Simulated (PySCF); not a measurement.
Charges calculation of In

System: In (I4/mmm, 1 atom in the cell).
Method: Kohn-Sham DFT of a periodic cell in Gaussian orbitals, PBE0(a), DZVP-MOLOPT-HYB/GTH-HYB (UZH), no spin polarisation (PySCF 2.14.0).

The structure derives from an entry of the Crystallography Open Database. It belongs to a series of runs on one base structure; here: exact exchange share = 0.35.

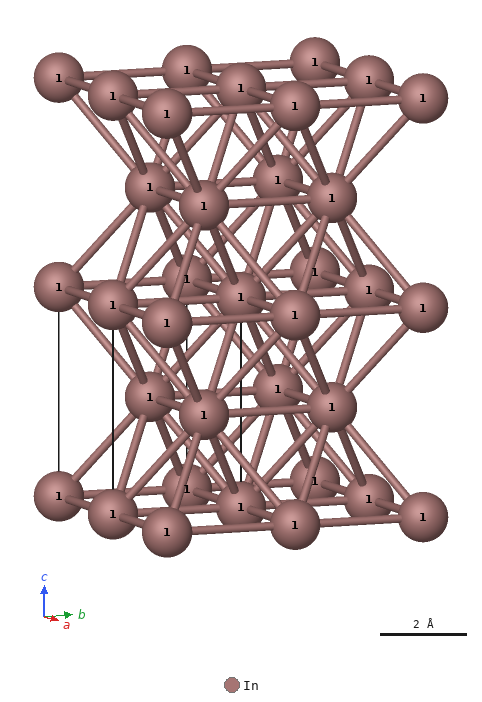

The input geometry (ball-and-stick view of the cell 2 times as large as that of the calculation, set on its symmetry axes, repeated 2 × 2 × 2, seen slightly off an axis; atoms are numbered from 1 in the order of the input). An atom can appear more than once, as a periodic image. Near neighbours in the periodic cell (some may lie outside the picture): In has 12 In at 3.25 to 3.38 Å.

## Input
```python
import json
import numpy as np
from pyscf.pbc import gto, scf, dft, df
from pyscf.pbc.tools import pyscf_ase
import spglib
from ase import Atoms
from ase.io import read

conv = read('In.cif')
a, x, z = spglib.find_primitive((conv.cell[:], conv.get_scaled_positions(), conv.numbers), symprec=1e-4)
atoms = Atoms(z, cell=a, scaled_positions=x, pbc=True)
cell = pyscf_ase.cell_from_ase(atoms)
cell.basis = 'DZVP-MOLOPT-HYB-GTH-q13'
cell.pseudo = 'GTH-HYB-q13'
cell.ke_cutoff = 88  # hartree
cell.exp_to_discard = 0.02
cell.precision = 1e-08
cell.max_memory = 5880  # MB
cell.verbose = 4
cell.build()

res = {}
kpts = cell.make_kpts([2, 2, 2])
mf = dft.KRKS(cell, kpts, xc='0.35*HF + 0.65*GGA_X_PBE, GGA_C_PBE', exxdiv='ewald')
mf = mf.density_fit()
mf.with_df._cderi = 'cderi.h5'  # three-centre integrals saved by an earlier run on this cell, basis and mesh
mf.grids = dft.gen_grid.UniformGrids(cell)
mf = mf.smearing(sigma=0.00183747, method='fermi')  # hartree
mf.conv_tol = 1e-07
mf.max_cycle = 60

mf.kernel()
res.update(converged=bool(mf.converged), e_tot=mf.e_tot, nelec=cell.nelectron, nao=cell.nao, mesh=list(map(int, cell.mesh)), a=cell.lattice_vectors().tolist(), coords=cell.atom_coords().tolist(),
           mo_energy=[np.real(x).tolist() for x in mf.mo_energy], mo_occ=[np.real(x).tolist() for x in mf.mo_occ])
res.update(e_free=mf.e_free, e_zero=mf.e_zero)
res.update(kpts=cell.get_scaled_kpts(kpts).tolist())
res['parts'] = {k: float(np.real(v)) for k, v in mf.scf_summary.items() if np.isscalar(v)}
json.dump(res, open('results.json', 'w'))
if not mf.converged:
    raise SystemExit('SCF not converged')

print('levels (eV)')
for i, kp in enumerate(res['kpts'][:40]):
    print('k %7.4f %7.4f %7.4f  ' % tuple(kp), ' '.join('%.3f' % (x * 27.211386) for x in res['mo_energy'][i][:12]))

# Mulliken populations
dm, s = np.asarray(mf.make_rdm1()), np.asarray(mf.get_ovlp())
sites = cell.aoslice_by_atom()[:, 2:]
tot = np.einsum('kij,kji->i', dm, s).real / len(kpts)
res['mulliken'] = [cell.atom_charge(i) - tot[a0:a1].sum() for i, (a0, a1) in enumerate(sites)]
print('Mulliken charges', np.round(res['mulliken'], 5))
res['meta_lowdin'] = mf.mulliken_meta()[1].tolist()
res['done'] = True
json.dump(res, open('results.json', 'w'))
```

## File In.cif
```
data_In
_cell_length_a 3.25094000
_cell_length_b 3.25094000
_cell_length_c 4.94740000
_cell_angle_alpha 90.00000000
_cell_angle_beta 90.00000000
_cell_angle_gamma 90.00000000
_space_group_name_H-M_alt 'I4/mmm'
_space_group_name_Hall '-I 4 2'
_space_group_IT_number 139
loop_
_space_group_symop_operation_xyz
'x,y,z'
'-x,-y,-z'
'-y,x,z'
'y,-x,-z'
'-x,-y,z'
'x,y,-z'
'y,-x,z'
'-y,x,-z'
'x,-y,-z'
'-x,y,z'
'-y,-x,-z'
'y,x,z'
'-x,y,-z'
'x,-y,z'
'y,x,-z'
'-y,-x,z'
'x+1/2,y+1/2,z+1/2'
'-x+1/2,-y+1/2,-z+1/2'
'-y+1/2,x+1/2,z+1/2'
'y+1/2,-x+1/2,-z+1/2'
'-x+1/2,-y+1/2,z+1/2'
'x+1/2,y+1/2,-z+1/2'
'y+1/2,-x+1/2,z+1/2'
'-y+1/2,x+1/2,-z+1/2'
'x+1/2,-y+1/2,-z+1/2'
'-x+1/2,y+1/2,z+1/2'
'-y+1/2,-x+1/2,-z+1/2'
'y+1/2,x+1/2,z+1/2'
'-x+1/2,y+1/2,-z+1/2'
'x+1/2,-y+1/2,z+1/2'
'y+1/2,x+1/2,-z+1/2'
'-y+1/2,-x+1/2,z+1/2'
loop_
_atom_site_label
_atom_site_type_symbol
_atom_site_symmetry_multiplicity
_atom_site_Wyckoff_symbol
_atom_site_fract_x
_atom_site_fract_y
_atom_site_fract_z
_atom_site_occupancy
In1 In 2 a 0.0000000000 0.0000000000 0.0000000000 1
```

Hardware: 4 threads of Intel Xeon @ 2.50GHz (Skylake/Cascade Lake), 189 GiB of memory available, shared host.

Run as:
```bash
OMP_NUM_THREADS=4 python -u run.py > log
```

## Log
```
UserWarning: Electron number 13 and spin 0 are not consistent in cell

  warnings.warn('Electron number %d and spin %d are not consistent '
Discarded 0 diffused primitive functions, 0 contracted functions

PySCF version 2.14.0

[INPUT] verbose = 4
[INPUT] num. atoms = 1
[INPUT] num. electrons = 13
[INPUT] charge = 0
[INPUT] spin (= nelec alpha-beta = 2S) = 0
[INPUT] symmetry False subgroup None
[INPUT] Mole.unit = angstrom
[INPUT] Symbol           X                Y                Z      unit          X                Y                Z       unit  Magmom
[INPUT]  1 In     0.000000000000   0.000000000000   0.000000000000 AA    0.000000000000   0.000000000000   0.000000000000 Bohr   0.0

nuclear repulsion = -43.5099901328516
number of shells = 4
number of NR pGTOs = 96
number of NR cGTOs = 25
basis = DZVP-MOLOPT-HYB-GTH-q13
ecp = {}
lattice vectors  a1 [-3.071693124, 3.071693124, 4.674615514]
                 a2 [3.071693124, -3.071693124, 4.674615514]
                 a3 [3.071693124, 3.071693124, -4.674615514]
dimension = 3
low_dim_ft_type = None
Cell volume = 176.426
exp_to_discard = 0.02
rcut = 35.509765263689445 (nimgs = [7 7 9])
precision = 1e-08
pseudo = GTH-HYB-q13
ke_cutoff = 88
    = [29 29 29] mesh (24389 PWs)

******** <class 'pyscf.pbc.scf.smearing.SmearingKRKS'> ********
method = SmearingKRKS
initial guess = minao
damping factor = 0
level_shift factor = 0
DIIS = <class 'pyscf.scf.diis.CDIIS'>
diis_start_cycle = 1
diis_space = 8
diis_damp = 0
SCF conv_tol = 1e-07
SCF conv_tol_grad = None
SCF max_cycles = 60
direct_scf = True
direct_scf_tol = 1e-13

******** PBC SCF flags ********
N kpts = 8
Exchange divergence treatment (exxdiv) = ewald
    madelung (= occupied orbital energy shift) = 0.2574555629162817
    Total energy shift due to Ewald probe charge = -1/2 * Nelec*madelung = -1.67346115896
Smearing method = fermi
DF object = <pyscf.pbc.df.df.GDF object>
XC functionals = 0.35*HF + 0.65*GGA_X_PBE, GGA_C_PBE
small_rho_cutoff = 0
Uniform grid, mesh = [29 29 29]
Set gradient conv threshold to 0.000316228

******** <class 'pyscf.pbc.df.rsdf_builder._RSNucBuilder'> ********
mesh = [11 11 11] (1331 PWs)
ke_cutoff = 12.118083983261156
omega = 0.42934293321244366
exclude_d_aux = False
exclude_dd_block = True
j2c_eig_always = False
has_long_range = True
nelec by numeric integration = 12.999999999999895
init E= -56.7056730681714
    sigma = 0.00183747  Optimized mu = 0.265243641693  entropy = 0.372969647036
nelec by numeric integration = 12.99999999999999
    Total E(T) = -56.6629668082566  Free energy = -56.6636521287939  E0 = -56.6633094685253
cycle= 1 E= -56.6629668082566  delta_E= 0.0427  |g|= 0.782  |ddm|= 5.59
    sigma = 0.00183747  Optimized mu = 0.332668104599  entropy = 0.4630061
nelec by numeric integration = 12.999999999999988
    Total E(T) = -56.7187319292648  Free energy = -56.7195826890834  E0 = -56.7191573091741
cycle= 2 E= -56.7187319292648  delta_E= -0.0558  |g|= 0.362  |ddm|=    4
    sigma = 0.00183747  Optimized mu = 0.317389955571  entropy = 0.34866674493
nelec by numeric integration = 12.999999999999991
    Total E(T) = -56.7327590323561  Free energy = -56.7333996970399  E0 = -56.733079364698
cycle= 3 E= -56.7327590323561  delta_E= -0.014  |g|= 0.00784  |ddm|= 1.15
    sigma = 0.00183747  Optimized mu = 0.314163906305  entropy = 0.346635238064
nelec by numeric integration = 12.999999999999986
    Total E(T) = -56.7327711740158  Free energy = -56.7334081058667  E0 = -56.7330896399412
cycle= 4 E= -56.7327711740158  delta_E= -1.21e-05  |g|= 0.000178  |ddm|= 0.0316
    sigma = 0.00183747  Optimized mu = 0.314122904366  entropy = 0.346632964622
nelec by numeric integration = 12.999999999999991
    Total E(T) = -56.7327711890518  Free energy = -56.7334081167253  E0 = -56.7330896528886
cycle= 5 E= -56.7327711890518  delta_E= -1.5e-08  |g|= 8.16e-06  |ddm|= 0.002
    sigma = 0.00183747  Optimized mu = 0.314128874925  entropy = 0.346633323835
```

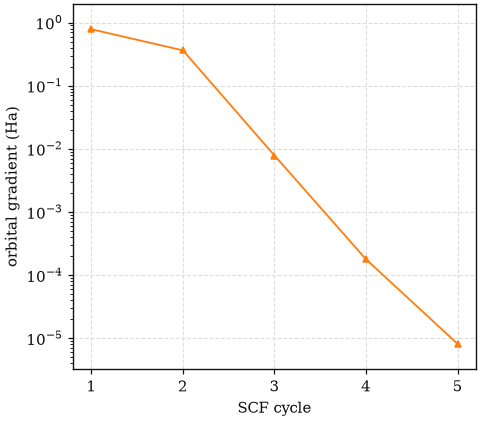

Convergence of the self-consistent field: orbital gradient against the SCF cycle. The residual falls at every step.

```
nelec by numeric integration = 12.99999999999999
    Total E(T) = -56.7327711884056  Free energy = -56.7334081167391  E0 = -56.7330896525724
Extra cycle  E= -56.7327711884056  delta_E= 6.46e-10  |g|= 1.89e-06  |ddm|= 6.73e-05
converged SCF energy = -56.7327711884056
levels (eV)
k  0.0000  0.0000  0.0000   -7.386 -7.209 -7.209 -7.099 -7.057 -1.600 22.830 22.830 23.141 25.973 27.227 27.903
k -0.0000  0.0000  0.5000   -7.469 -7.437 -6.912 -6.907 -6.888 8.548 9.126 15.133 15.585 19.603 19.715 35.437
k -0.0000  0.5000  0.0000   -7.351 -7.292 -7.219 -6.941 -6.898 4.550 5.373 19.550 21.380 24.970 25.823 27.171
k -0.0000  0.5000  0.5000   -7.351 -7.292 -7.219 -6.941 -6.898 4.550 5.373 19.550 21.380 24.970 25.823 27.171
k  0.5000 -0.0000  0.0000   -7.351 -7.292 -7.219 -6.941 -6.898 4.550 5.373 19.550 21.380 24.970 25.823 27.171
k  0.5000  0.0000  0.5000   -7.351 -7.292 -7.219 -6.941 -6.898 4.550 5.373 19.550 21.380 24.970 25.823 27.171
k  0.5000  0.5000  0.0000   -7.469 -7.437 -6.912 -6.907 -6.888 8.548 9.126 15.133 15.585 19.603 19.715 35.437
k  0.5000  0.5000  0.5000   -7.568 -7.373 -6.954 -6.878 -6.878 6.000 6.051 16.466 16.466 20.743 21.413 37.594
Mulliken charges [-0.]
 ** Mulliken pop on meta-lowdin orthogonal AOs **
 ** Mulliken pop  **
pop of  0 In 5s           1.72705
pop of  0 In 6s           0.01494
pop of  0 In 5px          0.34911
pop of  0 In 5py          0.34911
pop of  0 In 5pz          0.55099
pop of  0 In 6px          0.00021
pop of  0 In 6py          0.00021
pop of  0 In 6pz          0.00023
pop of  0 In 4dxy         1.97056
pop of  0 In 4dyz         1.98016
pop of  0 In 4dz^2        1.97668
pop of  0 In 4dxz         1.98016
pop of  0 In 4dx2-y2      1.98200
pop of  0 In 5dxy         0.03008
pop of  0 In 5dyz         0.02112
pop of  0 In 5dz^2        0.02717
pop of  0 In 5dxz         0.02112
pop of  0 In 5dx2-y2      0.01895
pop of  0 In 4f-3         0.00000
pop of  0 In 4f-2         0.00000
pop of  0 In 4f-1         0.00000
pop of  0 In 4f+0         0.00007
pop of  0 In 4f+1         0.00000
pop of  0 In 4f+2         0.00005
pop of  0 In 4f+3         0.00000
 ** Mulliken atomic charges  **
charge of    0In =     -0.00000
```

## Results in brief

- outcome: converged
- space group (tolerance 0.01 Å): I4/mmm (139)
- electrons treated: 13
- free energy: −1543.7947 eV
- total energy: −1543.7773 eV
- Fermi energy: 8.548 eV
- gap on the k-point mesh: none (metallic)
- wall time: 55 s (CPU time 3 min)
- peak memory: 0.47 GiB

## Remarks

Points of doubt noted for this run: coarse mesh; mesh coarse for exact exchange. The k-point mesh is coarse for a cell of this size, so the results may not be converged.
